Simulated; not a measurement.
# SiP5: from a guess to a relaxed structure

Aim: relax a trial structure of SiP5 and see where it ends.

Method: DFT PBE, scalar-relativistic, plane waves, PAW.

## Step 1: The starting structure

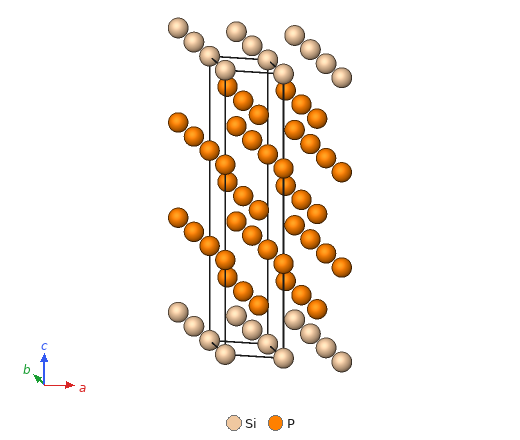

The starting structure, seen slightly off an axis (silicon light orange, phosphorus orange). 2×3×1 cells are drawn. Atoms on the faces are drawn again on the opposite ones.

Coordinates:

```xyz
6
Lattice="2.9496 0.0000 0.0000 -1.4748 2.5544 0.0000 0.0000 0.0000 14.3372" Properties=species:S:1:pos:R:3 pbc="T T T"
Si    0.0000    0.0000    0.0000
P     1.4748    0.8515   11.9764
P     0.0000    0.0000    9.5721
P     1.4748    0.8515    7.1686
P     0.0000    0.0000    4.7651
P     1.4748    0.8515    2.3609
```

A structure generator made this guess: species swapped into a database cell of MgCd5 (P-6m2, No. 187), with Si on the Mg sites and P on the Cd sites. Lengths come from tabulated atomic sizes and are only a guess.

## Step 2: Probe: one point on a coarse mesh

Input file input.yaml:

```yaml
crystal:
  lattice:
    - [2.94959517, 0.0, 0.0]
    - [-1.47479758, 2.55442434, 0.0]
    - [0.0, 0.0, 14.3372175]
  atoms:
    - { symbol: Si, position: [0.0, 0.0, 0.0] }
    - { symbol: P, position: [0.66666667, 0.33333333, 0.83533365] }
    - { symbol: P, position: [0.0, 0.0, 0.66764224] }
    - { symbol: P, position: [0.66666667, 0.33333333, 0.5] }
    - { symbol: P, position: [0.0, 0.0, 0.33235776] }
    - { symbol: P, position: [0.66666667, 0.33333333, 0.16466635] }
basis:
  ecutwfc: 420
kpoints:
  mp_grid: { grid: [6, 6, 2] }
hamiltonian:
  xc: pbe
scf:
  occupations: { method: gaussian, width: 0.1 }
  lower_state_search: "off"
output:
  forces: true
  stress: true
  eigenvalues: true
```

Started as:

```console
> dft run input.yaml --threads 1 --pin off --max-ram 2560MiB --backend cpu --events-out ev --progress --plain --runs-dir out
```

Output, shortened:

```text
[...]
SCF converged after 7 iterations
Free energy (F): -4408.926245 eV
[...]
E sigma→0 (E₀):  -4408.919944 eV
Entropy (-TS):   -0.012602 eV (-2.100 meV/atom)
Fermi energy:    7.939633 eV
[...]
--- Forces (eV/Å), atoms counted from 1 ---
  atom   1  Si    -0.00000000    -0.00000000     0.00000000
  atom   2  P      0.00000000     0.00000000     0.14493285
  atom   3  P     -0.00000000     0.00000000    -0.26587329
  atom   4  P      0.00000000     0.00000000     0.00000000
  atom   5  P     -0.00000000     0.00000000     0.26587329
  atom   6  P      0.00000000     0.00000000    -0.14493285
[...]
--- Stress (GPa, compression-positive) ---
      -15.565924       0.000000       0.000000
       -0.000000     -15.565924       0.000000
        0.000000       0.000000      -9.203564
  P = ⅓ Tr σ = -13.4451 GPa (-134.451 kbar)
--- Band table (eV; the first three rows and the last of 14) ---
  k-point 0: bands = ["-6.1233", "-5.5547", "-5.1850", "-3.7212", "-3.1150", "-0.9021", "1.7799", "5.0852", "5.1041", "9.9913", "10.4396", "11.5499", "11.5499", "11.8699", "11.8699", "12.1354", "12.1354", "12.5963", "12.5963", "12.7709", "12.7709"]
[...]
```

It took 14 s on 1 thread of Intel Xeon at 2.50GHz (Skylake/Cascade Lake), shared host; peak memory 0.32 GiB.

From the probe: pressure -13.4 GPa, largest force 0.27 eV/Å, gap on this mesh none (metal). A guess like this is first relaxed loosely on the coarse mesh.

## Step 3: A loose first relaxation

input.yaml, as its differences from that of step 2:

```diff
@@ -25 +25,6 @@
   eigenvalues: true
+relax:
+  adjacent_minimum: "off"
+  f_tol: 0.04
+  max_steps: 70
+  cell: { stress_tol: 0.4 }
```

Started as:

```console
> dft run input.yaml --threads 1 --pin off --max-ram 2560MiB --backend cpu --events-out ev --progress --plain --runs-dir out
```

Output:

```text
Warning: RAYON_NUM_THREADS=1 ignored (pool sized by the plan → 1); use --threads N
Engine: dft, x86_64-unknown-linux-gnu
Pseudopotentials: kind: paw
Pseudopotential: Si, paw, valence charge 4, recommended cutoff 420 eV (normal), Si.paw
Pseudopotential: P, paw, valence charge 5, recommended cutoff 420 eV (normal), P.paw
Functional definition: PBE
  parameter kappa = 0.804
  parameter beta = 0.06672455060314922
  exchange = pbe_x(kappa = kappa, mu = beta*pi^2/3)
  correlation = pbe_c(beta = beta)
Crystal: 6 atoms, lattice volume = 108.024 Å³
Basis set: ecut = 420 eV, 2063 PW (Γ), exchange–correlation on 40×40×192 points (8 copies of the dense FFT grid, shifted against one another)
Bands: 21, of which v1, the nominal top of the filled ones, is band 15 counted from 1 (14 counted from 0)
Symmetry: 12 space group operations
Space group: P-6m2 (ITA 187), of the structure as read, at distance tolerance 4.8e-5 Å
k-points: 14 of 72 (time reversal used)
Non-local potential: Si, projectors of the file, l = 0: 2, l = 1: 2, l = 2: 2
Non-local potential: P, projectors of the file, l = 0: 2, l = 1: 2, l = 2: 2
PAW form: soft (Blöchl's): semilocal exchange-correlation on the pseudo side does not see the compensation charge
PAW one-centre angular grid: Si, 110 points (default); XC on 64 Gauss nodes
PAW one-centre angular grid: P, 110 points (default); XC on 64 Gauss nodes
Initial density: superposition of atomic densities (neutral atoms: chi_scale 0, normalization atom), corrected by the library's trained network
Initial wavefunctions: pseudopotential atomic-orbital guess
Functional: x = pbe(κ = 0.804, μ = 0.2195149727645171), c = pbe(β = 0.06672455060314922)
SCF iter   1: F=—  HF=-4408.931840 eV  |F-HF|=—  |Δ(HF+E_count)|=         —  Δρ=3.34e-3  dr2=1.05e-1  ethr=1.77e-3  ⟨swp⟩=9.1  Hψ=1879  notcnv=0
preconditioner: auto → none  [insulator: Δε(μ)=0.281 eV  Ē_g=7.445 eV  σ=0.100 eV  W_gap=0.65  n_scr=10 (ndim 8)  ℏωp=19.2 eV  f_vac=0.000  D(μ)=2.47/eV (n_scr^D=8)  ε∞_Penn≈7.7]
SCF iter   2: F=—  HF=-4408.926179 eV  |F-HF|=—  |Δ(HF+E_count)|=   5.66e-3  Δρ=1.28e-3  dr2=4.91e-3  ethr=3.61e-4  ⟨swp⟩=1.4  Hψ=420  notcnv=0  defer=3
SCF iter   3: F=—  HF=-4408.926388 eV  |F-HF|=—  |Δ(HF+E_count)|=   2.09e-4  Δρ=6.83e-4  dr2=6.99e-3  ethr=1.69e-5  ⟨swp⟩=2.0  Hψ=362  notcnv=0  defer=3
SCF iter   4: F=—  HF=-4408.926206 eV  |F-HF|=—  |Δ(HF+E_count)|=   1.81e-4  Δρ=2.80e-4  dr2=1.28e-4  ethr=1.69e-5  ⟨swp⟩=1.8  Hψ=297  notcnv=0  defer=3
SCF iter   5: F=—  HF=-4408.926248 eV  |F-HF|=—  |Δ(HF+E_count)|=   4.15e-5  Δρ=9.35e-5  dr2=2.18e-5  ethr=4.40e-7  ⟨swp⟩=2.1  Hψ=390  notcnv=0  defer=3
SCF iter   6: F=—  HF=-4408.926245 eV  |F-HF|=—  |Δ(HF+E_count)|=   3.29e-6  Δρ=2.44e-5  dr2=6.88e-7  ethr=7.50e-8  ⟨swp⟩=2.0  Hψ=365  notcnv=0  defer=3
SCF iter   7: F=-4408.926245 eV  HF=-4408.926245 eV  |F-HF|=1.74e-8  |Δ(HF+E_count)|=   3.94e-7  Δρ=6.04e-6  dr2=2.33e-8  ethr=3.45e-10  ⟨swp⟩=9.4  Hψ=1589  notcnv=0
SCF 1 converged in 7 iterations: F = -4408.926245 eV  dr2 = 2.33e-8
relax step   1: F+E_penalty+E_count = -4408.92624508 eV  Δ(F+E_penalty+E_count) = +0.000e0 eV  max|allowed force component| = 2.659e-1 eV/Å  Δτ_max = 0.0000 Å  P = -13.445 GPa  Ω = 108.024 Å³  (7 SCF iters, dr2 threshold 1.00e-7 eV, accepted)
Crystal: 6 atoms, lattice volume = 95.376 Å³
Basis set: ecut = 420 eV, 1883 PW (Γ), exchange–correlation on 40×40×192 points (8 copies of the dense FFT grid, shifted against one another)
Initial density: handed on by an earlier stage of this run
Initial wavefunctions: those handed on with the density
SCF iter   1: F=—  HF=-4409.903045 eV  |F-HF|=—  |Δ(HF+E_count)|=         —  Δρ=5.95e-3  dr2=1.06e0  ethr=3.10e-3  ⟨swp⟩=9.0  Hψ=1663  notcnv=0
preconditioner: auto → none  [metal: Δε(μ)=0.062 eV  Ē_g=8.181 eV  σ=0.100 eV  W_gap=0.32  n_scr=8 (ndim 8)  ℏωp=20.5 eV  f_vac=0.000  D(μ)=2.02/eV (n_scr^D=8)]
SCF iter   2: F=—  HF=-4409.878943 eV  |F-HF|=—  |Δ(HF+E_count)|=   2.41e-2  Δρ=4.37e-3  dr2=3.89e-1  ethr=3.10e-3  ⟨swp⟩=1.6  Hψ=426  notcnv=0  defer=5
SCF iter   3: F=—  HF=-4409.855249 eV  |F-HF|=—  |Δ(HF+E_count)|=   2.37e-2  Δρ=9.69e-4  dr2=2.66e-3  ethr=1.34e-3  ⟨swp⟩=2.1  Hψ=322  notcnv=0  defer=19
SCF iter   4: F=—  HF=-4409.855114 eV  |F-HF|=—  |Δ(HF+E_count)|=   1.35e-4  Δρ=4.22e-4  dr2=3.26e-4  ethr=9.16e-6  ⟨swp⟩=2.2  Hψ=369  notcnv=0  defer=24
SCF iter   5: F=—  HF=-4409.855111 eV  |F-HF|=—  |Δ(HF+E_count)|=   3.26e-6  Δρ=1.14e-4  dr2=1.36e-5  ethr=1.12e-6  ⟨swp⟩=1.4  Hψ=335  notcnv=0  defer=10
SCF iter   6: F=—  HF=-4409.855114 eV  |F-HF|=—  |Δ(HF+E_count)|=   3.05e-6  Δρ=2.04e-5  dr2=1.56e-6  ethr=4.70e-8  ⟨swp⟩=2.4  Hψ=407  notcnv=0  defer=10
SCF iter   7: F=-4409.855114 eV  HF=-4409.855114 eV  |F-HF|=2.66e-9  |Δ(HF+E_count)|=   1.08e-7  Δρ=4.27e-6  dr2=1.58e-8  ethr=2.07e-9  ⟨swp⟩=8.7  Hψ=1407  notcnv=0
SCF 2 converged in 7 iterations: F = -4409.855114 eV  dr2 = 1.58e-8
relax step   2: F+E_penalty+E_count = -4409.85511356 eV  Δ(F+E_penalty+E_count) = -9.289e-1 eV  max|allowed force component| = 2.595e-1 eV/Å  Δτ_max = 0.0290 Å  P = -7.361 GPa  Ω = 95.376 Å³  energy of the carried Pulay correction = +1.555e-3 eV  (7 SCF iters, dr2 threshold 6.00e-7 eV, accepted)
Crystal: 6 atoms, lattice volume = 84.031 Å³
Basis set: ecut = 420 eV, 1695 PW (Γ), exchange–correlation on 40×40×192 points (8 copies of the dense FFT grid, shifted against one another)
SCF iter   1: F=—  HF=-4410.114243 eV  |F-HF|=—  |Δ(HF+E_count)|=         —  Δρ=9.10e-3  dr2=1.95e0  ethr=3.10e-3  ⟨swp⟩=8.2  Hψ=1649  notcnv=0
preconditioner: auto → none  [metal: Δε(μ)=0.040 eV  Ē_g=9.034 eV  σ=0.100 eV  W_gap=0.22  n_scr=8 (ndim 8)  ℏωp=21.8 eV  f_vac=0.000  D(μ)=2.73/eV (n_scr^D=10)]
SCF iter   2: F=—  HF=-4410.083138 eV  |F-HF|=—  |Δ(HF+E_count)|=   3.11e-2  Δρ=7.43e-3  dr2=9.20e-1  ethr=3.10e-3  ⟨swp⟩=2.4  Hψ=446  notcnv=0  defer=20
SCF iter   3: F=—  HF=-4410.026459 eV  |F-HF|=—  |Δ(HF+E_count)|=   5.67e-2  Δρ=1.68e-3  dr2=2.16e-3  ethr=3.10e-3  ⟨swp⟩=1.9  Hψ=298  notcnv=0  defer=20
SCF iter   4: F=—  HF=-4410.025971 eV  |F-HF|=—  |Δ(HF+E_count)|=   4.88e-4  Δρ=7.88e-4  dr2=8.04e-4  ethr=7.46e-6  ⟨swp⟩=2.1  Hψ=485  notcnv=0  defer=24
SCF iter   5: F=—  HF=-4410.025930 eV  |F-HF|=—  |Δ(HF+E_count)|=   4.10e-5  Δρ=1.67e-4  dr2=1.05e-4  ethr=2.77e-6  ⟨swp⟩=2.1  Hψ=368  notcnv=0  defer=24
SCF iter   6: F=—  HF=-4410.025926 eV  |F-HF|=—  |Δ(HF+E_count)|=   3.72e-6  Δρ=5.05e-5  dr2=1.28e-5  ethr=3.61e-7  ⟨swp⟩=1.6  Hψ=340  notcnv=0  defer=22
SCF iter   7: F=—  HF=-4410.025926 eV  |F-HF|=—  |Δ(HF+E_count)|=   2.68e-7  Δρ=1.39e-5  dr2=7.72e-7  ethr=4.42e-8  ⟨swp⟩=1.0  Hψ=269  notcnv=0  defer=22
SCF iter   8: F=-4410.025926 eV  HF=-4410.025926 eV  |F-HF|=2.09e-8  |Δ(HF+E_count)|=   2.67e-9  Δρ=2.58e-6  dr2=2.47e-8  ethr=2.07e-9  ⟨swp⟩=7.2  Hψ=1201  notcnv=0
SCF 3 converged in 8 iterations: F = -4410.025926 eV  dr2 = 2.47e-8
relax step   3: F+E_penalty+E_count = -4410.02592618 eV  Δ(F+E_penalty+E_count) = -1.708e-1 eV  max|allowed force component| = 8.457e-2 eV/Å  Δτ_max = 0.0873 Å  P = +4.599 GPa  Ω = 84.031 Å³  energy of the carried Pulay correction = +3.126e-3 eV  (8 SCF iters, dr2 threshold 6.00e-7 eV, accepted)
[... 11 lines left out ...]
relax step   4: F+E_penalty+E_count = -4410.09963200 eV  Δ(F+E_penalty+E_count) = -7.371e-2 eV  max|allowed force component| = 1.421e-1 eV/Å  Δτ_max = 0.0072 Å  P = +0.050 GPa  Ω = 87.376 Å³  energy of the carried Pulay correction = +2.644e-3 eV  (6 SCF iters, dr2 threshold 6.00e-7 eV, accepted)
[... 12 lines left out ...]
relax step   5: F+E_penalty+E_count = -4410.11259172 eV  Δ(F+E_penalty+E_count) = -1.296e-2 eV  max|allowed force component| = 1.070e-1 eV/Å  Δτ_max = 0.0463 Å  P = -0.488 GPa  Ω = 88.215 Å³  energy of the carried Pulay correction = +2.525e-3 eV  (6 SCF iters, dr2 threshold 6.00e-7 eV, accepted)
[... 15 lines left out ...]
relax step   6: F+E_penalty+E_count = -4410.12282388 eV  Δ(F+E_penalty+E_count) = -1.023e-2 eV  max|allowed force component| = 1.439e-1 eV/Å  Δτ_max = 0.0940 Å  P = +0.555 GPa  Ω = 87.777 Å³  energy of the carried Pulay correction = +2.587e-3 eV  (8 SCF iters, dr2 threshold 6.00e-7 eV, accepted)
[... 10 lines left out ...]
relax step   7: F+E_penalty+E_count = -4410.12737710 eV  Δ(F+E_penalty+E_count) = -4.553e-3 eV  max|allowed force component| = 3.545e-1 eV/Å  Δτ_max = 0.1041 Å  P = +1.367 GPa  Ω = 88.225 Å³  energy of the carried Pulay correction = +2.524e-3 eV  (6 SCF iters, dr2 threshold 6.00e-7 eV, accepted)
[... 11 lines left out ...]
relax step   8: F+E_penalty+E_count = -4410.15545319 eV  Δ(F+E_penalty+E_count) = -2.808e-2 eV  max|allowed force component| = 7.141e-2 eV/Å  Δτ_max = 0.0707 Å  P = -0.313 GPa  Ω = 89.050 Å³  energy of the carried Pulay correction = +2.409e-3 eV  (6 SCF iters, dr2 threshold 6.00e-7 eV, accepted)
[... 10 lines left out ...]
relax step   9: F+E_penalty+E_count = -4410.15740612 eV  Δ(F+E_penalty+E_count) = -1.953e-3 eV  max|allowed force component| = 2.897e-2 eV/Å  Δτ_max = 0.0198 Å  P = +0.093 GPa  Ω = 88.977 Å³  energy of the carried Pulay correction = +2.419e-3 eV  (6 SCF iters, dr2 threshold 3.19e-7 eV, accepted)
Initial wavefunctions: pseudopotential atomic-orbital guess (no wavefunctions were taken with the density)
iter 1 solved again at ethr=8.63e-7 eV; its pass at ethr=3.10e-3 eV (dr2=2.50e-4 eV) is discarded
SCF iter   1: F=—  HF=-4410.156432 eV  |F-HF|=—  |Δ(HF+E_count)|=         —  Δρ=5.29e-5  dr2=2.15e-7  ethr=8.63e-7  ⟨swp⟩=3.1  Hψ=2536  notcnv=0
eigensolver tolerance schedule: the retry pair's looser diagonalisation over-reported the residual by 1161.07 of it (diagonalisation noise at 0.48 of the residual, at the tolerance the schedule requests for it); recorded, not acted on — ethr = c·dr2/N_el stays at c = 1.0e-1
preconditioner: auto → none  [metal: Δε(μ)=0.082 eV  Ē_g=8.640 eV  σ=0.100 eV  W_gap=0.43  n_scr=8 (ndim 8)  ℏωp=21.2 eV  f_vac=0.000  D(μ)=2.29/eV (n_scr^D=8)]
SCF iter   2: F=—  HF=-4410.156419 eV  |F-HF|=—  |Δ(HF+E_count)|=   1.26e-5  Δρ=2.69e-5  dr2=7.41e-8  ethr=7.43e-10  ⟨swp⟩=2.4  Hψ=516  notcnv=0
SCF iter   3: F=—  HF=-4410.156420 eV  |F-HF|=—  |Δ(HF+E_count)|=   6.83e-7  Δρ=6.61e-6  dr2=2.59e-7  ethr=2.55e-10  ⟨swp⟩=2.0  Hψ=487  notcnv=0  recentre
iter 4 did not close the SCF: its close was put off for the readings that it lacked (scf_convergence_deferred on its scf_iter line)
SCF iter   4: F=-4410.156420 eV  HF=-4410.156420 eV  |F-HF|=1.56e-10  |Δ(HF+E_count)|=   1.07e-8  Δρ=6.00e-7  dr2=3.85e-10  ethr=2.55e-10  ⟨swp⟩=2.0  Hψ=383  notcnv=0
iter 5 did not close the SCF: its close was put off for the readings that it lacked (scf_convergence_deferred on its scf_iter line)
SCF iter   5: F=-4410.156420 eV  HF=-4410.156420 eV  |F-HF|=1.27e-11  |Δ(HF+E_count)|=  1.91e-11  Δρ=3.15e-7  dr2=6.89e-11  ethr=1.33e-12  ⟨swp⟩=2.1  Hψ=441  notcnv=0
SCF iter   6: F=-4410.156420 eV  HF=-4410.156420 eV  |F-HF|=4.55e-12  |Δ(HF+E_count)|=  2.09e-11  Δρ=1.17e-7  dr2=3.72e-12  ethr=1.00e-12  ⟨swp⟩=2.6  Hψ=863  notcnv=0
SCF 10 converged in 6 iterations: F = -4410.156420 eV  dr2 = 3.72e-12
relax step  10: F+E_penalty+E_count = -4410.15642004 eV  Δ(F+E_penalty+E_count) = +9.861e-4 eV  max|allowed force component| = 2.892e-2 eV/Å  Δτ_max = 0.0000 Å  P = +0.077 GPa  Ω = 88.977 Å³  stress off target by 1.63e-1 GPa  SCF on the basis re-selected at this cell (its energy is not comparable with the rows above)  (6 SCF iters)
basis re-selected at this cell: Δ(F+E_penalty+E_count) = +9.861e-4 eV, ΔP = -0.016 GPa vs the last step (what re-selecting the basis moved, of the pressure what is left beyond the Pulay correction that the steps carried, after the strain that the cell walked since its last selection, with what the two solves' SCF thresholds leave and, on support functions, any second-order correction that the steps lacked; it is no measure of the basis error at this ecutwfc). This SCF's stress stands 1.63e-1 GPa from its target on what of the cell is left free (relax.cell.stress_tol is 4.00e-1 GPa) and its largest allowed force component is 2.89e-2 eV/Å (relax.f_tol is 4.00e-2 eV/Å): within both
SCF converged after 6 iterations
Free energy (F): -4410.156420 eV
Harris-Foulkes:  -4410.156420 eV  (|F-HF|=4.55e-12)
Internal energy: -4410.144987 eV  (E = F + TS)
E sigma→0 (E₀):  -4410.150703 eV
Entropy (-TS):   -0.011433 eV (-1.906 meV/atom)
Fermi energy:    10.529445 eV
--- Per-component energies (eV) ---
  E_band       = 126.164705
  E_kinetic    = 387.977016
  E_local      = -128.172539  (includes V_loc(G=0)·N_el)
  E_nonlocal   = 193.207023
  E_hartree    = 31.435460
  E_xc         = -362.080105
  E_vxc        = -350.568857  (∫ρ·V_xc dr)
  E_paw        = -3358.187357  (= ΣΔE_a)
  E_vpaw       = -39.148882  (= ΣTr[D̂ρ^β])
  E_aug_tail   = 0.000026  (compensation charges beyond the density's cutoff)
  E_ewald      = -1174.324510
  E_smearing   = -0.011433  (= −TS)
  E_closure    = 0.000000  (closes the sum)
  Σ components = -4410.156420   (vs F -4410.156420, Δ=0.00e0)
--- Forces (eV/Å), atoms counted from 1 ---
  atom   1  Si     0.00000000     0.00000000     0.00000000
  atom   2  P     -0.00000000    -0.00000000     0.02891547
  atom   3  P     -0.00000000    -0.00000000    -0.02873443
  atom   4  P     -0.00000000    -0.00000000     0.00000000
  atom   5  P     -0.00000000    -0.00000000     0.02873443
  atom   6  P      0.00000000    -0.00000000    -0.02891547
  max |Σ_I F_I| component: 1.11e-16 eV/Å
--- Stress (GPa, compression-positive) ---
        0.162584       0.000000       0.000000
       -0.000000       0.162584       0.000000
        0.000000       0.000000      -0.094278
  P = ⅓ Tr σ = 0.0770 GPa (0.770 kbar)
--- Band table (eV; the first three rows and the last of 14) ---
  k-point 0: bands = ["-5.5788", "-4.8912", "-4.1015", "-3.1039", "-1.3197", "1.1312", "3.2162", "6.5459", "7.9249", "12.5668", "14.0734", "15.2069", "15.2069", "15.9476", "15.9476", "16.2255", "16.2255", "16.5995", "16.5995", "16.9279", "16.9279"]
  k-point 1: bands = ["-5.5600", "-4.9843", "-3.6629", "-3.6010", "-0.9504", "0.5863", "4.5183", "4.7603", "9.8760", "10.5042", "15.2100", "15.2100", "15.6478", "15.8969", "15.8969", "16.4086", "16.4086", "16.4419", "16.4419", "16.9486", "16.9486"]
  k-point 2: bands = ["-4.8954", "-4.2019", "-3.4229", "-2.4319", "-0.6518", "1.8006", "3.8662", "7.1399", "8.5193", "11.0019", "11.6974", "12.2887", "12.9478", "12.9734", "13.5611", "14.3550", "14.3555", "14.4765", "14.7697", "15.3942", "16.5237"]
  k-point 13: bands = ["1.5296", "1.7354", "1.8050", "2.5879", "2.6581", "3.8809", "4.4573", "4.7814", "4.9877", "5.0956", "6.1440", "6.2124", "6.5220", "7.2992", "7.3381", "8.3766", "8.9588", "9.7720", "10.6412", "11.3238", "11.8776"]
--- Relaxed structure (9 steps of the walk, 9 accepted, 1 SCFs on fresh bases) ---
  F+E_penalty+E_count = -4410.15642004 eV   max|allowed force component| = 2.892e-2 eV/Å   (the final SCF, on the basis selected at the relaxed cell)
  cell:  # Å, volume = 88.9768 Å³
    - [2.7456223786591547, -2.6871242942895213e-9, 0.0]
    - [-1.3728111870024595, 2.3777787304614475, 0.0]
    - [0.0, 0.0, 13.62902200886013]
  atoms:
    - { symbol: Si, position: [-9.251858607474704e-18, -1.850371700815423e-17, 5.041434632094194e-19] }
    - { symbol: P, position: [0.6666666666666667, 0.33333333333333337, 0.8534106621532047] }
    - { symbol: P, position: [-9.251858607474694e-18, -1.8503717008154228e-17, 0.6576176801012039] }
    - { symbol: P, position: [0.6666666666666667, 0.33333333333333337, 0.49999999999999994] }
    - { symbol: P, position: [-9.251858607474692e-18, -1.8503717008154228e-17, 0.34238231989879636] }
    - { symbol: P, position: [0.6666666666666667, 0.33333333333333337, 0.1465893378467954] }
```

Run time: 91 s. Hardware: 1 thread of Intel Xeon at 2.50GHz (Skylake/Cascade Lake), shared host; peak memory 0.35 GiB.

Step by step:

```csv
step,E - E(step 1) (eV/cell),largest force component (eV/Å),pressure (GPa),volume (Å³)
1,0.0000,0.2659,-13.45,108.02
2,-0.9289,0.2595,-7.36,95.38
3,-1.0997,0.0846,4.60,84.03
4,-1.1734,0.1421,0.05,87.38
5,-1.1863,0.1070,-0.49,88.21
6,-1.1966,0.1439,0.56,87.78
7,-1.2011,0.3545,1.37,88.23
8,-1.2292,0.0714,-0.31,89.05
9,-1.2312,0.0290,0.09,88.98
10,-1.2302,0.0289,0.08,88.98
```

Step 1 is the start. Step 10 repeats the geometry before it on a plane-wave basis chosen anew for that cell, so its energy need not be comparable with the rows above.

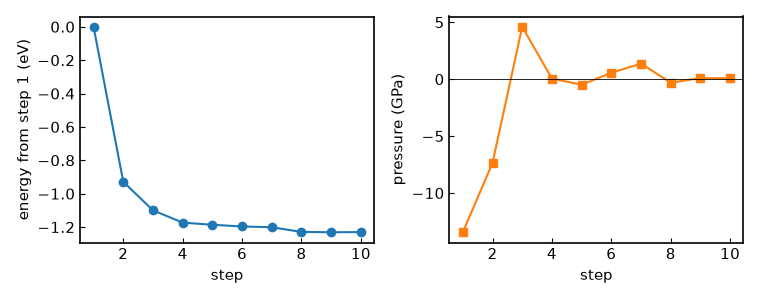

Energy and pressure along the relaxation.

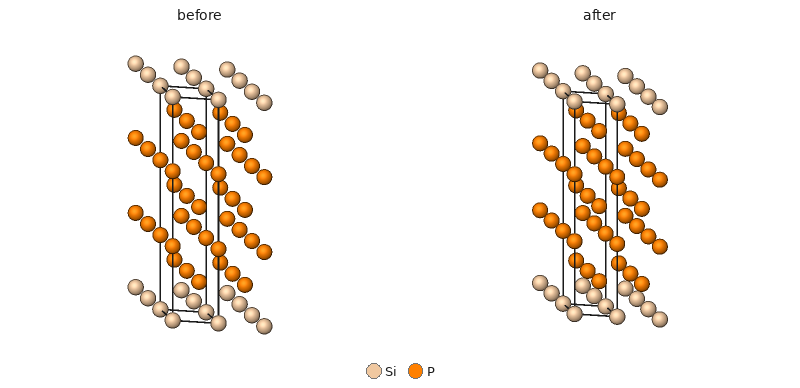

The structure before (left) and after (right) the relaxation, drawn at the same scale.

|  | before | after | change |
| --- | --- | --- | --- |
| a (Å) | 2.950 | 2.746 | -6.9 % |
| b (Å) | 2.950 | 2.746 | -6.9 % |
| c (Å) | 14.337 | 13.629 | -4.9 % |
| volume (Å³/atom) | 18.00 | 14.83 | -17.6 % |
| shortest distance (Å) | 2.911 | 2.550 | -12.4 % |
| space group (0.01 Å) | P-6m2 | P-6m2 | same |

Forces and stress were held to the start's 12 operations: a distortion of lower symmetry was not tested.

[end of part 1 of 2]
